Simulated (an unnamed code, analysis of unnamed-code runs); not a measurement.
# The vacancy V_F in ScOF (P2_1/c) at charge +1, part 2 of 2

How does the lattice of ScOF (P2_1/c) respond to V_F at charge +1, and which states lie at the filling edge? The model is a cell of 48 host atoms with 1 F taken out.

unnamed code; plane-wave PAW DFT, r2SCAN; relaxation and single points of a defect supercell at fixed charge in a uniform background.

So far: Set-up; Relaxation, r2SCAN.

## (3) Single point

Level of this step: plane-wave PAW DFT, r2SCAN; single point of a charged defect supercell on the structure relaxed with r2SCAN (unnamed code).

This run also reports how far each state near the gap is spread.

Input file qp1.point/input.yaml:

```yaml
crystal:
  checkpoint: "../qp1.relax_smeared.run"
  host: checkpoint
total_charge: 1
basis:
  ecutwfc: 500
  xc_grid: 2
hamiltonian:
  xc: r2scan
kpoints:
  mp_grid: { grid: [1, 1, 1] }
scf:
  occupations: { method: fermi_dirac, width: 0.01 }
  max_iter: 60
output:
  forces: true
  eigenvalues: true
  charged_corrections:
    epsilon: [[3.33, 0.0, -0.09], [0.0, 4.06, 0.0], [-0.09, 0.0, 3.96]]
    static_epsilon: [[9.23, 0.0, -0.78], [0.0, 15.47, 0.0], [-0.78, 0.0, 14.34]]
    defect_position: [0.493348, 0.800899, 0.634863]
  eigenstates: { localisation: true }
  populations: true
  band_densities: [{ bands: [v1, v1] }, { bands: [c1, c1] }]
  write_density: true
  write_potential: true
  volumetric_format: npy
checkpoint:
  read: "../qp1.relax_smeared.run"
  write: "../qp1.point.run"
  compress: false
  write_wavefunctions: false
  write_every: 100000
```

Started as:

```console
$ dft run input.yaml --threads 4 --pin off --max-ram 7536MiB --backend cpu --events-out ev --progress --plain --runs-dir out
```

Numbers of over 12 decimals in the logs are rounded to 6 here.

Log:

```text
[...]
crystal.checkpoint: the structure is that of <dir>, a `relax` run, at its step 6: its result, under r2scan at a charge of 1 e; 47 atoms read, 0 with a starting moment; crystal.structure_sha256 for this input is
[...]
Crystal: 47 atoms, lattice volume = 548.882 Å³
Basis set: ecut = 500 eV, 13947 PW (Γ), exchange–correlation on 144×128×144 points (8 copies of the dense FFT grid, shifted against one another)
Bands: 235, of which v1, the nominal top of the filled ones, is band 188 counted from 1 (187 counted from 0)
Symmetry: 1 space group operations
[...]
k-points: 1
[...]
SCF iter   1: F=—  HF=-55608.299317 eV  |F-HF|=—  |Δ(HF+E_count)|=         —  Δρ=2.23e-6  dr2=1.97e-8  dr2_τ=4.03e-9  ethr=1.66e-11  ⟨swp⟩=5.0  Hψ=593  notcnv=0
[...]
SCF iter   2: F=-55608.299317 eV  HF=-55608.299317 eV  |F-HF|=4.18e-9  |Δ(HF+E_count)|=   6.48e-9  Δρ=1.31e-6  dr2=7.58e-9  dr2_τ=7.73e-10  ethr=5.24e-12  ⟨swp⟩=8.0  Hψ=1127  notcnv=0
SCF 1 converged in 2 iterations: F = -55608.299317 eV  dr2 = 7.58e-9
[...]
SCF converged after 2 iterations
Free energy (F): -55608.299317 eV
[...]
Internal energy: -55608.299317 eV  (E = F + TS)
E sigma→0 (E₀):  -55608.299317 eV
Fermi energy:    9.414151 eV
[...]
--- Forces (eV/Å), atoms counted from 1 ---
  atom   1  Sc     0.00000121     0.00011368     0.00053626
  atom   2  Sc     0.00039687     0.00047611    -0.00045855
  [... 8 atoms left out ...]
  atom  11  Sc    -0.00001500     0.00014484     0.00029406
  [... 2 atoms left out ...]
  atom  14  Sc     0.00014690     0.00053737    -0.00034297
  [... 6 atoms left out ...]
  atom  21  O     -0.00013050    -0.00002780    -0.00007991
  [... 5 atoms left out ...]
  atom  27  O      0.00006326     0.00034000    -0.00028505
  [... 9 atoms left out ...]
  atom  37  F      0.00031316    -0.00000147     0.00084181
  [... 1 atom left out ...]
  atom  39  F      0.00037241     0.00011885    -0.00008451
  [... 3 atoms left out ...]
  atom  43  F     -0.00022894    -0.00034947    -0.00002185
  [... 1 atom left out ...]
  atom  45  F      0.00031926    -0.00000111    -0.00007972
  atom  46  F      0.00007877     0.00052686     0.00016270
  [... 1 atom left out ...]
  max |Σ_I F_I| component: 1.29e-3 eV/Å
[...]
F Makov-Payne    = n/a  (the rows are of the electrons' constant alone; dft place-levels tells what screens the charge)
[...]
--- Band table (eV) ---
[...]
--- Löwdin populations: 47 sites ---
  site symbol       q [e]
     0     Sc      9.6893
     1     Sc      9.6549
  [... 8 atoms left out ...]
    10     Sc      9.6906
  [... 2 atoms left out ...]
    13     Sc      9.6922
  [... 6 atoms left out ...]
    20      O      6.7630
  [... 5 atoms left out ...]
    26      O      6.7368
  [... 9 atoms left out ...]
    36      F      7.5202
  [... 1 atom left out ...]
    38      F      7.5213
  [... 3 atoms left out ...]
    42      F      7.5112
  [... 1 atom left out ...]
    44      F      7.5210
    45      F      7.5181
  [... 1 atom left out ...]
  spilling = 0.002711 (of n_electrons = 376.000000)
--- Band densities, each state counted as filled ---
  window                                       electrons  max residual (eV)  cut levels
  bands: [v1, v1]                               2.000000             3.2e-9           0
  bands: [c1, c1]                               2.000000             3.5e-5           0
```

It took 6.2 s on 4 threads of Intel Xeon Platinum 8259CL at 2.50GHz (Skylake/Cascade Lake), shared host; peak memory 1.1 GiB; 18 s of CPU time.

From eigenstates.tsv, first k-point; energies on the run's zero. The participation number counts the atoms that a state is spread over, of 47; bands count from 0.

```csv
spin,band,energy (eV),occupation,participation,largest share on,share
both,182,6.761,2.00,15.6,O25,0.12
both,183,6.779,2.00,12.9,O24,0.14
both,184,6.850,2.00,14.0,O20,0.14
both,185,6.896,2.00,16.2,O29,0.12
both,186,6.930,2.00,16.0,O32,0.13
both,187,7.013,2.00,13.7,O23,0.15
both,188,11.816,0.00,8.8,Sc11,0.26
both,189,12.115,0.00,18.4,Sc2,0.11
both,190,12.155,0.00,20.7,Sc4,0.09
both,191,12.191,0.00,22.2,Sc13,0.09
both,192,12.322,0.00,15.9,Sc5,0.15
```

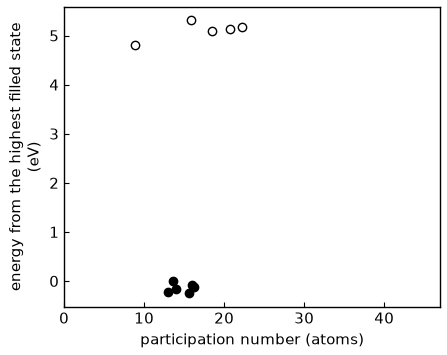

States next to the filling edge at the first k-point: energy against spread. Filled marks are occupied, open marks empty.

Under r2SCAN at the zone centre alone, the highest filled state is spread over 14 of 47 atoms, and the lowest empty one, 4.80 eV above it, is spread over 9 of 47 atoms.

Löwdin populations of the atoms near the centre, and their excess over far atoms of the same element, which can also hold differences between inequivalent host sites (the log counts sites from 0):

```csv
atom,distance from the centre (Å),electrons,excess
Sc11,2.28,9.691,0.036
O21,2.30,6.763,0.040
Sc14,2.35,9.692,0.038
F43,2.37,7.511,-0.003
Sc1,2.41,9.689,0.035
F46,2.49,7.518,0.004
F37,2.65,7.520,0.006
F39,2.67,7.521,0.007
```

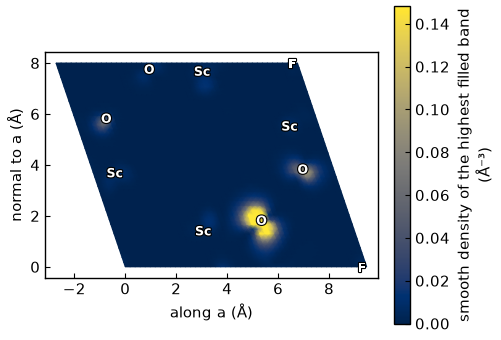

Smooth density of the highest filled band in the ab plane at fractional z = 0.635, through the centre, with atoms of Sc and O and F within 0.45 Å of it.

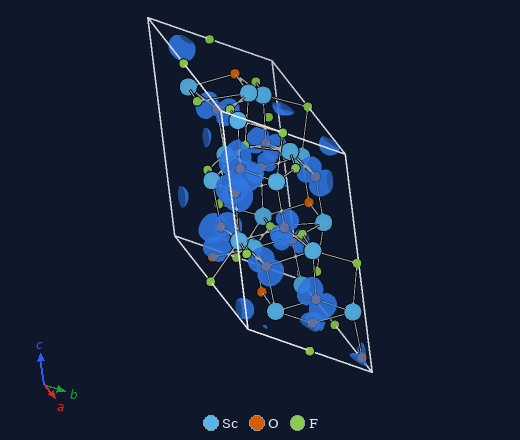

Surface of smooth density of the highest filled band = 0.02 Å⁻³, which holds about 70 % of the integral of its size. Bonds to atoms that aren't drawn are left out.

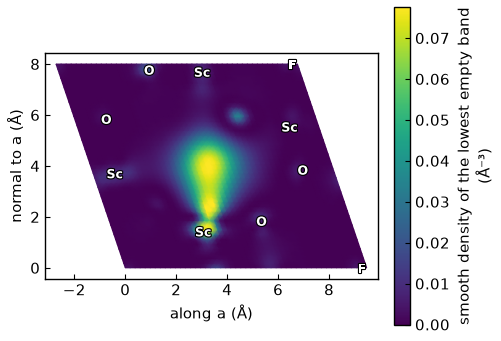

Smooth density of the lowest empty band in the ab plane at fractional z = 0.635, through the centre, with atoms of Sc and O and F within 0.45 Å of it.

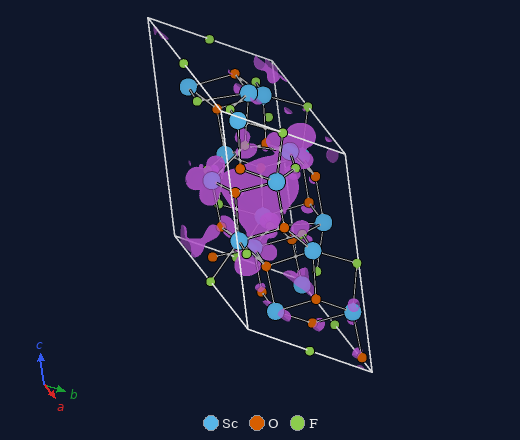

Surface of smooth density of the lowest empty band = 0.015 Å⁻³, which holds about 70 % of the integral of its size. Bonds to atoms that aren't drawn are left out.

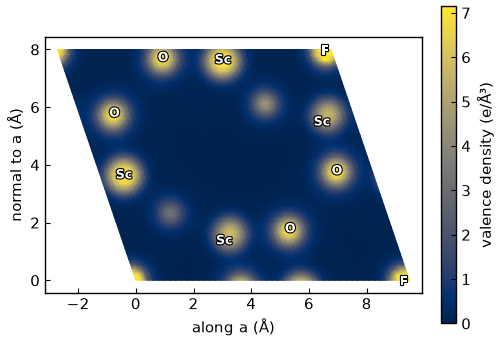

Valence density in the ab plane at fractional z = 0.635, through the centre, with atoms of Sc and O and F within 0.45 Å of it. It is the smooth field of the valence electrons, not physical close to the nuclei.

From the caveats of place-levels on the r2SCAN run of this state at the zone centre alone, each cut to its opening words:

- charge +1: it parts from the run at its places by a charge that spreads by about 1.4 Å along one vector (1.3 Å or more is wide), by its potential at epsilon [[3.33, 0, [...]
- charge +1: its only k-point is the zone centre, where a defect's energies can be off by tenths of an eV or more
- charge +1: its displacements don't fall off away from the defect: farther atoms stand 0.041 Å off the host's places

## (4) Results

| Property | Result |
| --- | --- |
| charge | +1 |
| total moment | none, the run has no spin polarisation |
| energy gained in the first finished relaxation of this state as set up | 2.70 eV, from the randomly displaced start |
| largest displacement from the ideal sites | 0.26 Å |
| atoms nearest to the centre | Sc 2.28, O 2.30, Sc 2.35, F 2.37, Sc 2.41, F 2.49 Å |
| highest filled state at the first k-point | spread over 14 of 47 atoms |
| lowest empty state at the first k-point | 4.80 eV above it, spread over 9 of 47 atoms |

What this shows: At charge +1 the cell relaxes by 2.70 eV from its start (a figure that depends in part on that start) in its first finished relaxation; after the last one (r2SCAN) atoms stand up to 0.26 Å from the ideal sites; at the first k-point the highest filled state is spread over 14 of 47 atoms and the lowest empty one lies 4.80 eV above it. place-levels (r2SCAN) holds charge +1 at 0 μB, and puts (+1/0) at 3.95 eV above the valence top, with a gap of 5.04 eV. The energy fell by 2.697 eV from the randomly displaced start; against the sites as typed, O21 ends farthest off, by 0.26 Å, once the mean shift is taken out. Against a neutral run at the same places, place-levels reads the difference in charge as wide (1.35 Å where it is widest against the cell, wide from 1.25 Å); the carrier so read can be that of either run. What this leaves open: sampling at the zone centre alone can move energies of charged and open-shell states by tenths of an eV or more in cells of this size; the images are only 8.4 Å apart; r2SCAN makes the gap too small and tends to spread out bound carriers.

[Logs are printed without paths, hosts, clocks, repeated set-up lines and the standing remarks that a program may print on its own settings, such as how far it seeks lower states.]

[Hosts, paths, dates, database ids (printed as entryN), source tags and the programs' standing remarks are cut or masked in the printed files.]

[A defect's name tells the site on which it was built; relaxed atoms can leave that site.]

[For some hosts the program warned that the k-mesh of the response run may be too coarse for force constants and the static dielectric constant; such warnings are not shown here.]
